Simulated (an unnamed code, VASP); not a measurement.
# HfS2 in two plane-wave programs, part 2 of 2

One calculation is typed for both programs; each brings its own data sets and cutoff. How far apart do they land?

VASP 6.6.1 and the unnamed code.

So far. Step 2 (VASP: band structure, LDA): The run ends at a pressure of -3.64 GPa, with forces up to 0.24 eV/Å.

## Step 5: VASP: band structure, PBE

Level of this step: PBE; plane waves and PAW (Hf_pv, S) (VASP).

Levels along a path test the potential and the projectors away from the mesh points.

INCAR

```
SYSTEM = HfS2
PREC = Accurate
ENCUT = 400
EDIFF = 1E-06
NELM = 100
ISMEAR = 0
SIGMA = 0.02
LREAL = .FALSE.
ALGO = Normal
GGA = PE
NBANDS = 24
LORBIT = 11
LWAVE = .FALSE.
LCHARG = .FALSE.
KPAR = 4
```

POSCAR

```
HfS2
1.0
    3.6396641800      0.0000000000      0.0000000000
   -1.8198320900      3.1520416411      0.0000000000
    0.0000000000      0.0000000000      6.0555624700
Hf S
1 2
Direct
    0.0000000000      0.0000000000      0.0000000000
    0.6666666700      0.3333333300      0.7639520500
    0.3333333300      0.6666666700      0.2360479500
```

KPOINTS

```
Automatic mesh
0
Gamma
4 4 3
0 0 0
```

KPOINTS_OPT

```
Line mode
16
Line-mode
Reciprocal
  0.00000000   0.00000000   0.00000000 GAMMA
  0.50000000   0.00000000   0.00000000 M

  0.50000000   0.00000000   0.00000000 M
  0.33333333   0.33333333   0.00000000 K

  0.33333333   0.33333333   0.00000000 K
  0.00000000   0.00000000   0.00000000 GAMMA

  0.00000000   0.00000000   0.00000000 GAMMA
  0.00000000   0.00000000   0.50000000 A

  0.00000000   0.00000000   0.50000000 A
  0.50000000   0.00000000   0.50000000 L

  0.50000000   0.00000000   0.50000000 L
  0.33333333   0.33333333   0.50000000 H

  0.33333333   0.33333333   0.50000000 H
  0.00000000   0.00000000   0.50000000 A

  0.50000000   0.00000000   0.50000000 L
  0.50000000   0.00000000   0.00000000 M

  0.33333333   0.33333333   0.00000000 K
  0.33333333   0.33333333   0.50000000 H
```

PAW data sets: Hf_pv and S (PBE family, release 64).

Launch:

```console
> mpirun -np 4 vasp_std
```

Numbers of over 12 decimals in the logs are rounded to 6 here.

Output:

```text
[banner, memory and clock lines left out]
running    4 mpi-ranks, on    1 nodes
[...]
LDA part: xc-table for (Slater+PW92), standard interpolation
 POSCAR, INCAR and KPOINTS ok, starting setup
[...]
entering main loop
       N       E                     dE             d eps       ncg     rms          rms(c)
DAV:   1     0.742166449315E+02    0.74217E+02   -0.90422E+03   440   0.659E+02
DAV:   2    -0.203217029701E+02   -0.94538E+02   -0.91351E+02   568   0.173E+02
DAV:   3    -0.246555834416E+02   -0.43339E+01   -0.43158E+01   568   0.319E+01
DAV:   4    -0.247111236160E+02   -0.55540E-01   -0.55532E-01   536   0.425E+00
[...]
DAV:  12    -0.228319865893E+02   -0.12936E-04   -0.31459E-05   536   0.266E-02    0.179E-02
DAV:  13    -0.228319893608E+02   -0.27715E-05   -0.45947E-06   560   0.925E-03    0.656E-03
DAV:  14    -0.228319899046E+02   -0.54377E-06   -0.71056E-07   496   0.392E-03
   1 F= -.22831990E+02 E0= -.22831990E+02  d E =-.182231E-47
 Start KPOINTS_OPT (optional k-point list driver)
k-point batch [1-9\144]
       N       E                     dE             ncg
DAV:   1    -0.824810186466E+03   -0.18238E+04      432
DAV:   2    -0.168749738664E+04   -0.86269E+03      552
DAV:   3    -0.172949336853E+04   -0.41996E+02      576
DAV:   4    -0.173003605230E+04   -0.54268E+00      552
DAV:   5    -0.173004699095E+04   -0.10939E-01      608
DAV:   6    -0.173004726502E+04   -0.27406E-03      544
DAV:   7    -0.173004727334E+04   -0.83184E-05      608
DAV:   8    -0.173004727359E+04   -0.25083E-06      416
[...]
k-point batch [136-144\144]
       N       E                     dE             ncg
DAV:   1    -0.868566967413E+03   -0.77401E+04      432
DAV:   2    -0.175497761305E+04   -0.88641E+03      552
DAV:   3    -0.179574363546E+04   -0.40766E+02      592
DAV:   4    -0.179622724425E+04   -0.48361E+00      536
DAV:   5    -0.179623659996E+04   -0.93557E-02      608
DAV:   6    -0.179623683331E+04   -0.23335E-03      496
DAV:   7    -0.179623684049E+04   -0.71858E-05      600
DAV:   8    -0.179623684069E+04   -0.19758E-06      376
```

From OUTCAR (step 5):

```text
  Total        0.6905925      0.6905925      0.7658333      0.0000000      0.0000000      0.0000000
  in kB       15.9266590     15.9266590     17.6618863      0.0000000      0.0000000      0.0000000
  external PRESSURE =      16.5050681 kB  Pullay stress =       0.0000000 kB

 POSITION                                       TOTAL-FORCE (eV/Angst)
 -----------------------------------------------------------------------------------
      0.00000      0.00000      0.00000        -0.000000      0.000000      0.000000
      1.81983      1.05068      4.62616         0.000000     -0.000000     -0.129258
     -0.00000      2.10136      1.42940        -0.000000      0.000000      0.129258
 -----------------------------------------------------------------------------------
    total drift:                               -0.000000     -0.000000      0.000000

  FREE ENERGIE OF THE ION-ELECTRON SYSTEM (eV)
  ---------------------------------------------------
  free  energy   TOTEN  =       -22.8319899046 eV

  energy  without entropy=      -22.8319899046  energy(sigma->0) =      -22.83198990

[... 2 parts as in an earlier step ...]

[... 1 further part left out ...]
[key lines of the parts left out:]
E-fermi :   3.0486
```

The run ends at a pressure of 1.65 GPa, with forces up to 0.13 eV/Å.

## Step 6: unnamed code: band structure, PBE

The same cell, functional, mesh and smearing now go to the unnamed code, which takes its cutoff from its data sets.

input.yaml

```yaml
crystal:
  lattice:
    - [3.63966418, 0.0, 0.0]
    - [-1.81983209, 3.1520416411, 0.0]
    - [0.0, 0.0, 6.05556247]
  atoms:
    - { symbol: Hf, position: [0.0, 0.0, 0.0] }
    - { symbol: S, position: [0.66666667, 0.33333333, 0.76395205] }
    - { symbol: S, position: [0.33333333, 0.66666667, 0.23604795] }
hamiltonian:
  xc: pbe
  pseudopotentials: { kind: paw }
kpoints:
  mp_grid: { grid: [4, 4, 3] }
  band_path:
    path:
      - [0.0, 0.0, 0.0]
      - [0.13333, 0.0, 0.0]
      - [0.3, 0.0, 0.0]
      - [0.46667, 0.0, 0.0]
      - [0.46667, 0.06667, 0.0]
      - [0.41111, 0.17778, 0.0]
      - [0.35556, 0.28889, 0.0]
      - [0.28889, 0.28889, 0.0]
      - [0.17778, 0.17778, 0.0]
      - [0.06667, 0.06667, 0.0]
      - [0.0, 0.0, 0.03333]
      - [0.0, 0.0, 0.2]
      - [0.0, 0.0, 0.36667]
      - [0.0, 0.0, 0.5]
      - [0.16667, 0.0, 0.5]
      - [0.3, 0.0, 0.5]
      - [0.46667, 0.0, 0.5]
      - [0.5, 0.0, 0.5]
      - [0.46667, 0.06667, 0.5]
      - [0.41111, 0.17778, 0.5]
      - [0.35556, 0.28889, 0.5]
      - [0.28889, 0.28889, 0.5]
      - [0.17778, 0.17778, 0.5]
      - [0.06667, 0.06667, 0.5]
      - [0.5, 0.0, 0.46667]
      - [0.5, 0.0, 0.3]
      - [0.5, 0.0, 0.13333]
      - [0.33333, 0.33333, 0.0]
      - [0.33333, 0.33333, 0.16667]
      - [0.33333, 0.33333, 0.33333]
      - [0.33333, 0.33333, 0.5]
    npoints: 1
scf:
  occupations: { method: gaussian, width: 0.02 }
  n_extra_bands: 7
output:
  forces: true
  stress: true
  eigenvalues: true
```

Launch:

```console
> dft run input.yaml --threads 2 --pin off --max-ram 4608MiB --backend cpu --events-out ev --progress --plain --runs-dir out
```

Output:

```text
[...]
Crystal: 3 atoms, lattice volume = 69.472 Å³
Basis set: ecut = 420 eV, 1317 PW (Γ), exchange–correlation on 50×50×90 points (8 copies of the dense FFT grid, shifted against one another)
Bands: 26, of which v1, the nominal top of the filled ones, is band 19 counted from 1 (18 counted from 0)
Symmetry: 12 space group operations
[...]
k-points: 9 of 48
[...]
k-point 0: bands = [... 15 lower, 5.6622, 8.3793, 8.4056, 8.4056, 10.4243, 10.4243, 11.1070, 13.9470, ... 3 higher]
  k-point 1: bands = [... 15 lower, 5.6813, 7.2636, 8.3388, 8.3388, 10.4022, 10.4022, 11.3282, 14.2266, ... 3 higher]
  k-point 2: bands = [... 15 lower, 5.8470, 5.9431, 7.4502, 8.0594, 10.1119, 11.6750, 11.9546, 13.8794, ... 3 higher]
  k-point 8: bands = [... 15 lower, 5.6910, 6.2211, 6.4509, 7.2007, 10.9897, 11.4218, 12.4511, 13.8213, ... 3 higher]
[key lines of the parts left out:]
SCF converged after 7 iterations
Free energy (F): -17530.113073 eV
Fermi energy:    9.023891 eV
P = ⅓ Tr σ = 2.2267 GPa (22.267 kbar)
```

It took 1.4 s on 2 threads of Arm Neoverse V1, shared host; peak memory 0.31 GiB.

## Step 7: Differences

What differs besides the data sets and the points named for the pairs above, as far as they apply: VASP leaves aspherical gradient terms in its spheres out (LASPH is not set), the unnamed code keeps them. Total energies have different zeros and are not compared.

The two programs side by side:

```csv
quantity,unnamed code,VASP,difference
pressure (GPa),2.23,1.65,+0.58
gap over the path points (eV),1.151,1.167,-0.016
```

Forces (eV/Å; atoms numbered as in POSCAR):

```csv
atom,"unnamed code x, y, z","VASP x, y, z"
Hf1,"0.000, 0.000, 0.000","0.000, 0.000, 0.000"
S2,"0.000, 0.000, -0.197","0.000, 0.000, -0.129"
S3,"0.000, 0.000, 0.197","0.000, 0.000, 0.129"
```

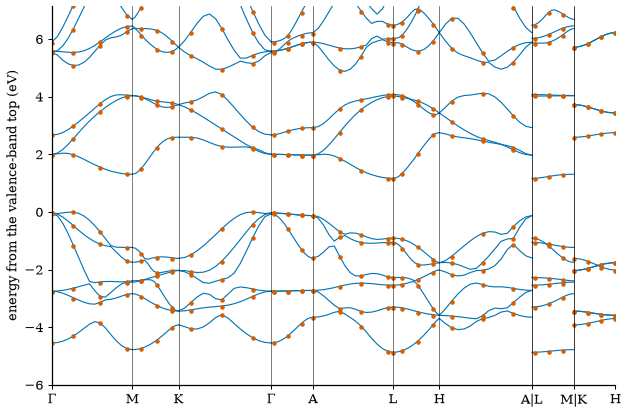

Bands from VASP (lines) and levels from the unnamed code (dots). Dots without a line are higher empty bands that the VASP plot leaves out.

Levels at points of the path, from each program's valence-band top (eV; 4 filled, then empty):

```csv
k (reciprocal lattice),unnamed code,VASP
0.000 0.000 0.000,-2.78 -0.06 -0.04 -0.04 1.98 1.98 2.67,-2.75 -0.07 -0.03 -0.03 2.00 2.00 2.68
0.133 0.000 0.000,-2.67 -1.17 -0.48 -0.01 1.97 2.53 2.98,-2.64 -1.16 -0.47 -0.01 1.99 2.55 2.99
0.300 0.000 0.000,-2.95 -2.45 -1.12 -0.70 1.54 3.48 3.75,-2.93 -2.42 -1.11 -0.69 1.56 3.49 3.76
0.467 0.000 0.000,-2.46 -2.43 -1.71 -1.24 1.30 4.00 4.04,-2.43 -2.41 -1.70 -1.23 1.32 4.01 4.05
0.467 0.067 0.000,-2.40 -2.39 -1.71 -1.47 1.51 3.97 3.98,-2.37 -2.37 -1.70 -1.46 1.52 3.98 3.99
0.411 0.178 0.000,-2.55 -2.24 -2.12 -1.58 2.23 3.71 3.84,-2.52 -2.22 -2.10 -1.57 2.24 3.72 3.85
0.356 0.289 0.000,-3.34 -2.08 -2.04 -1.61 2.57 3.65 3.77,-3.31 -2.07 -2.03 -1.59 2.58 3.66 3.78
0.289 0.289 0.000,-3.17 -2.18 -2.08 -1.50 2.58 3.53 3.81,-3.14 -2.17 -2.07 -1.48 2.59 3.54 3.83
0.178 0.178 0.000,-3.07 -2.36 -1.72 -0.59 2.26 2.87 4.07,-3.05 -2.34 -1.71 -0.58 2.28 2.88 4.08
0.067 0.067 0.000,-2.70 -0.91 -0.44 0.00 2.19 2.22 2.94,-2.67 -0.90 -0.44 0.00 2.21 2.23 2.95
```

The forces differ by 32 meV/Å r.m.s., which is 52.0 % of the r.m.s. force of 0.06 eV/Å (both taken over all components). Among the levels compared (up to four filled and three empty ones at each point), filled levels agree within 32 meV and empty ones within 19 meV.

## Step 8: Looking for the cause

The difference is large enough to ask for its cause, so further runs change the set-up of one program at a time, as the table lists.

```csv
run,r.m.s. force difference (meV/Å)
as above,32
The unnamed code's all-electron LAPW method,34
The unnamed code's larger PAW set (cutoff 620 eV),35
norm-conserving potentials (cutoff 1143 eV),32
```

Wall times of the further runs, in the table's order: the unnamed code 10 s, the unnamed code 2.7 s and the unnamed code 4.2 s, on 2 threads of Arm Neoverse V1, shared host.

## Step 9: VASP: band structure, PBE, spin-orbit coupling

Levels along a path test the potential and the projectors away from the mesh points.

Changes to INCAR since step 5:

```diff
@@ -10,3 +10,9 @@
 GGA = PE
-NBANDS = 24
+LNONCOLLINEAR = .TRUE.
+MAGMOM = 0 0 0 0 0 0 0 0 0
+NBANDS = 34
+GGA_COMPAT = .FALSE.
+LASPH = .TRUE.
+LSORBIT = .TRUE.
+LMAXMIX = 4
 LORBIT = 11
```

POSCAR is that of step 5.

KPOINTS

```
Automatic mesh
0
Gamma
7 7 4
0 0 0
```

KPOINTS_OPT is that of step 5.

Launch:

```console
> mpirun -np 4 vasp_ncl
```

Output:

```text
[... set-up lines as in an earlier step ...]
 entering main loop
       N       E                     dE             d eps       ncg     rms          rms(c)
DAV:   1     0.959385093579E+02    0.95939E+02   -0.91869E+03  1992   0.940E+02
DAV:   2    -0.184297761486E+02   -0.11437E+03   -0.10950E+03  2448   0.241E+02
DAV:   3    -0.252710271296E+02   -0.68413E+01   -0.67783E+01  2432   0.510E+01
DAV:   4    -0.254034654608E+02   -0.13244E+00   -0.13226E+00  2528   0.831E+00
[...]
DAV:  13    -0.235569271328E+02   -0.10298E-04   -0.12490E-05  2100   0.226E-02    0.520E-02
DAV:  14    -0.235569282072E+02   -0.10744E-05   -0.82107E-06  2430   0.163E-02    0.999E-03
DAV:  15    -0.235569292058E+02   -0.99863E-06   -0.16317E-06  2012   0.810E-03
   1 F= -.23556929E+02 E0= -.23556929E+02  d E =-.136363E-17  mag=    -0.0000    -0.0000     0.0000
 Start KPOINTS_OPT (optional k-point list driver)
k-point batch [1-28\144]
       N       E                     dE             ncg
DAV:   1    -0.228683084877E+04   -0.14324E+05     2056
DAV:   2    -0.533536941610E+04   -0.30485E+04     2438
DAV:   3    -0.551258077385E+04   -0.17721E+03     2440
DAV:   4    -0.551649232154E+04   -0.39115E+01     2440
DAV:   5    -0.551658848378E+04   -0.96162E-01     2524
DAV:   6    -0.551659139635E+04   -0.29126E-02     2504
DAV:   7    -0.551659149265E+04   -0.96306E-04     2530
DAV:   8    -0.551659149712E+04   -0.44701E-05     2102
DAV:   9    -0.551659149737E+04   -0.24553E-06     1726
[...]
k-point batch [141-144\144]
       N       E                     dE             ncg
DAV:   1     0.160448550340E+05   -0.32012E+04      288
DAV:   2     0.156163459102E+05   -0.42851E+03      344
DAV:   3     0.155924619864E+05   -0.23884E+02      352
DAV:   4     0.155920176446E+05   -0.44434E+00      352
DAV:   5     0.155920087765E+05   -0.88682E-02      352
DAV:   6     0.155920085159E+05   -0.26052E-03      358
DAV:   7     0.155920085062E+05   -0.97485E-05      344
DAV:   8     0.155920085058E+05   -0.38796E-06      310
```

Parts of OUTCAR (step 9):

```text
  Total        0.4322190      0.4322190      0.8358506      0.0000000      0.0000000      0.0000000
  in kB        9.9679693      9.9679693     19.2766479      0.0000000      0.0000000      0.0000000
  external PRESSURE =      13.0708622 kB  Pullay stress =       0.0000000 kB

 POSITION                                       TOTAL-FORCE (eV/Angst)
 -----------------------------------------------------------------------------------
      0.00000      0.00000      0.00000         0.000000      0.000000     -0.000000
      1.81983      1.05068      4.62616        -0.000000      0.000000     -0.152586
     -0.00000      2.10136      1.42940        -0.000000      0.000000      0.152586
 -----------------------------------------------------------------------------------
    total drift:                               -0.000000     -0.000000      0.000000

  FREE ENERGIE OF THE ION-ELECTRON SYSTEM (eV)
  ---------------------------------------------------
  free  energy   TOTEN  =       -23.5569292058 eV

  energy  without entropy=      -23.5569292058  energy(sigma->0) =      -23.55692921

 magnetization (x)
# of ion       s       p       d       tot
------------------------------------------
    1       -0.000   0.000   0.000   0.000
    2        0.000  -0.000   0.000  -0.000
    3        0.000   0.000   0.000   0.000
--------------------------------------------------
tot          0.000  -0.000   0.000  -0.000

 magnetization (y)
# of ion       s       p       d       tot
------------------------------------------
    1       -0.000   0.000   0.000  -0.000
    2        0.000  -0.000   0.000  -0.000
    3        0.000   0.000   0.000   0.000
--------------------------------------------------
tot          0.000  -0.000   0.000  -0.000

 magnetization (z)
# of ion       s       p       d       tot
------------------------------------------
    1        0.000   0.000   0.000   0.000
    2        0.000   0.000   0.000   0.000
    3        0.000   0.000   0.000   0.000
--------------------------------------------------
tot          0.000   0.000   0.000   0.000

[... 1 part as in an earlier step ...]

[... 2 further parts left out ...]
[key lines of the parts left out:]
E-fermi :   3.0065
```

The run ends at a pressure of 1.31 GPa, with forces up to 0.15 eV/Å.

## Step 10: unnamed code: band structure, PBE, spin-orbit coupling

The same cell, functional, mesh and smearing now go to the unnamed code, which takes its cutoff from its data sets.

Changes to input.yaml since step 6:

```diff
@@ -11,5 +11,8 @@
   xc: pbe
-  pseudopotentials: { kind: paw }
+  pseudopotentials: { kind: paw_fr }
+magnetization:
+  noncollinear: true
+  spin_orbit: true
 kpoints:
-  mp_grid: { grid: [4, 4, 3] }
+  mp_grid: { grid: [7, 7, 4] }
   band_path:
@@ -50,3 +53,3 @@
   occupations: { method: gaussian, width: 0.02 }
-  n_extra_bands: 7
+  n_extra_bands: 14
 output:
```

Launch:

```console
> dft run input.yaml --threads 2 --pin off --max-ram 4608MiB --backend cpu --events-out ev --progress --plain --runs-dir out
```

Output:

```text
[...]
non-collinear run that drives no moment, with spin-orbit: no starting moment large enough to seed its density (crystal.atoms[].spin), no starting occupations that ask for one, no magnetisation constraint and no magnetic field, so the semilocal B_xc is pinned to zero
Crystal: 3 atoms, lattice volume = 69.472 Å³
[...]
k-point 1: bands = [... 34 lower, 8.2728, 8.2728, 8.4093, 8.4093, 10.4041, 10.4041, 10.4357, 10.4357, ... 10 higher]
  k-point 2: bands = [... 34 lower, 8.2262, 8.2262, 8.3641, 8.3641, 10.3944, 10.3944, 10.4200, 10.4200, ... 10 higher]
  k-point 27: bands = [... 34 lower, 6.6430, 6.6430, 6.9067, 6.9067, 11.0764, 11.0764, 11.5472, 11.5472, ... 10 higher]
[key lines of the parts left out:]
SCF converged after 9 iterations
Magnetization: |M| = 0.0000 μB,  M = (+0.0000, +0.0000, +0.0000) μB
Free energy (F): -17548.822014 eV
Fermi energy:    9.049296 eV
P = ⅓ Tr σ = 1.7433 GPa (17.433 kbar)
```

Run time: 18 s. Hardware: 2 threads; peak memory 0.58 GiB.

## Step 11: Comparison

What differs besides the data sets and the points named for the pairs above, as far as they apply: spin-orbit coupling enters by fully relativistic files in the unnamed code and inside the spheres in VASP; the data sets hold 38 valence electrons in the unnamed code (fully relativistic PAW (standard-fr) files) and 22 in VASP. Total energies have different zeros and are not compared.

Both answers:

```csv
quantity,unnamed code,VASP,difference
pressure (GPa),1.74,1.31,+0.44
gap over the path points (eV),1.148,1.150,-0.001
```

Forces (eV/Å; atoms numbered as in POSCAR):

```csv
atom,"unnamed code x, y, z","VASP x, y, z"
Hf1,"0.000, 0.000, 0.000","0.000, 0.000, 0.000"
S2,"0.000, 0.000, -0.201","0.000, 0.000, -0.153"
S3,"0.000, 0.000, 0.201","0.000, 0.000, 0.153"
```

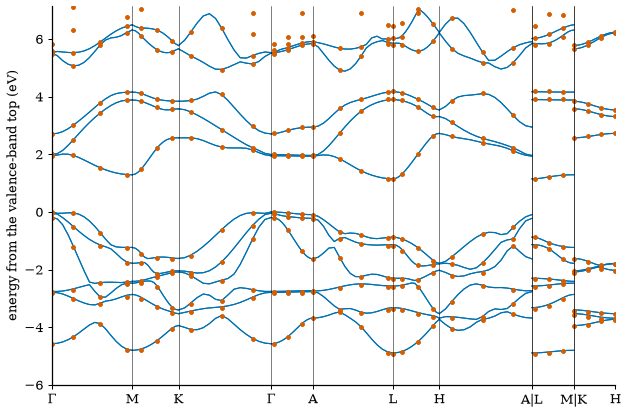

Bands from VASP (lines) and levels from the unnamed code (dots). Dots without a line are higher empty bands that the VASP plot leaves out.

Levels at points of the path, from each program's valence-band top (eV; 8 filled, then empty):

```csv
k (reciprocal lattice),unnamed code,VASP
0.000 0.000 0.000,-2.78 -2.78 -0.20 -0.20 -0.04 -0.04 0.00 0.00 1.95 1.95 2.00 2.00 2.72 2.72,-2.75 -2.75 -0.19 -0.19 -0.04 -0.04 0.00 0.00 1.95 1.95 1.99 1.99 2.71 2.71
0.133 0.000 0.000,-2.69 -2.69 -1.20 -1.20 -0.52 -0.52 -0.03 -0.03 1.97 1.97 2.51 2.51 3.02 3.02,-2.67 -2.67 -1.19 -1.19 -0.51 -0.51 -0.03 -0.03 1.96 1.96 2.51 2.51 3.02 3.02
0.300 0.000 0.000,-2.96 -2.96 -2.47 -2.47 -1.16 -1.16 -0.72 -0.72 1.54 1.54 3.44 3.44 3.79 3.79,-2.95 -2.95 -2.45 -2.45 -1.14 -1.14 -0.71 -0.71 1.54 1.54 3.43 3.43 3.79 3.79
0.467 0.000 0.000,-2.49 -2.49 -2.44 -2.44 -1.75 -1.75 -1.25 -1.25 1.30 1.30 3.90 3.90 4.17 4.17,-2.47 -2.47 -2.43 -2.43 -1.74 -1.74 -1.23 -1.23 1.30 1.30 3.88 3.88 4.16 4.16
0.467 0.067 0.000,-2.45 -2.45 -2.39 -2.39 -1.77 -1.77 -1.46 -1.46 1.50 1.50 3.85 3.85 4.12 4.12,-2.42 -2.42 -2.38 -2.38 -1.75 -1.75 -1.45 -1.45 1.50 1.50 3.84 3.84 4.11 4.11
0.411 0.178 0.000,-2.59 -2.59 -2.26 -2.26 -2.14 -2.14 -1.60 -1.60 2.21 2.21 3.63 3.63 3.93 3.93,-2.56 -2.56 -2.24 -2.24 -2.13 -2.13 -1.57 -1.57 2.21 2.21 3.62 3.62 3.92 3.92
0.356 0.289 0.000,-3.33 -3.33 -2.13 -2.13 -2.06 -2.06 -1.63 -1.63 2.57 2.57 3.56 3.56 3.85 3.85,-3.31 -3.31 -2.10 -2.10 -2.05 -2.05 -1.59 -1.59 2.56 2.56 3.56 3.56 3.85 3.85
0.289 0.289 0.000,-3.18 -3.18 -2.23 -2.23 -2.10 -2.10 -1.52 -1.52 2.58 2.58 3.48 3.48 3.88 3.88,-3.15 -3.15 -2.21 -2.21 -2.09 -2.09 -1.50 -1.50 2.57 2.57 3.47 3.47 3.87 3.87
0.178 0.178 0.000,-3.09 -3.09 -2.40 -2.40 -1.74 -1.74 -0.62 -0.62 2.26 2.26 2.86 2.86 4.09 4.09,-3.07 -3.07 -2.37 -2.37 -1.73 -1.73 -0.61 -0.61 2.25 2.25 2.86 2.86 4.07 4.07
0.067 0.067 0.000,-2.72 -2.72 -0.95 -0.95 -0.47 -0.47 -0.03 -0.03 2.15 2.15 2.24 2.24 2.98 2.98,-2.69 -2.69 -0.94 -0.94 -0.47 -0.47 -0.03 -0.03 2.15 2.15 2.23 2.23 2.97 2.97
```

The forces differ by 23 meV/Å r.m.s., which is 31.4 % of the r.m.s. force of 0.07 eV/Å (both taken over all components). Among the levels compared (up to four filled and three empty ones at each point), filled levels agree within 40 meV and empty ones within 18 meV.

## Step 12: Looking for the cause

The difference is large enough to ask for its cause, so further runs change the set-up of one program at a time, as the table lists.

```csv
run,r.m.s. force difference (meV/Å)
as above,23
The unnamed code's larger PAW set (cutoff 620 eV),26
norm-conserving potentials (cutoff 789 eV),19
```

Wall times of the further runs, in the table's order: the unnamed code 46 s and the unnamed code 32 s, on 2 threads of Arm Neoverse V1, shared host.

## Step 13: Outcome

```yaml
difference_in_gap_over_the_path_points_band_structure_lda: -0.017 eV
r_m_s_force_difference_band_structure_pbe: 32 meV/Å
difference_in_pressure_band_structure_pbe: 0.58 GPa
r_m_s_force_difference_band_structure_pbe_spin_orbit_coupling: 23 meV/Å
```

In words: The r.m.s. force difference is 32 meV/Å (band structure, PBE), beyond the 12 meV/Å picked in this series as the mark of a large difference. For band structure, PBE: no further run halves the r.m.s. force difference; only the unnamed code's side was varied, and the unnamed code's runs with other potentials lie closer to each other than to VASP, which for this quantity points to VASP's side; this was not tested here. The all-electron run, which needs no data set, lies 34 meV/Å from VASP, against 32 for the unnamed code's PAW result. For band structure, PBE, spin-orbit coupling: no further run halves the r.m.s. force difference; only the unnamed code's side was varied, and the unnamed code's runs with other potentials lie closer to each other than to VASP, which for this quantity points to VASP's side; this was not tested here. 5 further runs on this material are not shown. Differences of this kind measure data sets and numerical settings, not the functional's error against experiment.

[Lines on the potential files, build, host, timing and source positions are cut from VASP's logs without a mark.]

[Logs are printed without paths, hosts, clocks, repeated set-up lines and the standing remarks that a program may print on its own settings, such as how far it seeks lower states.]

[Hosts, paths, dates, database ids (printed as entryN), source tags and the programs' standing remarks are cut or masked in the printed files.]
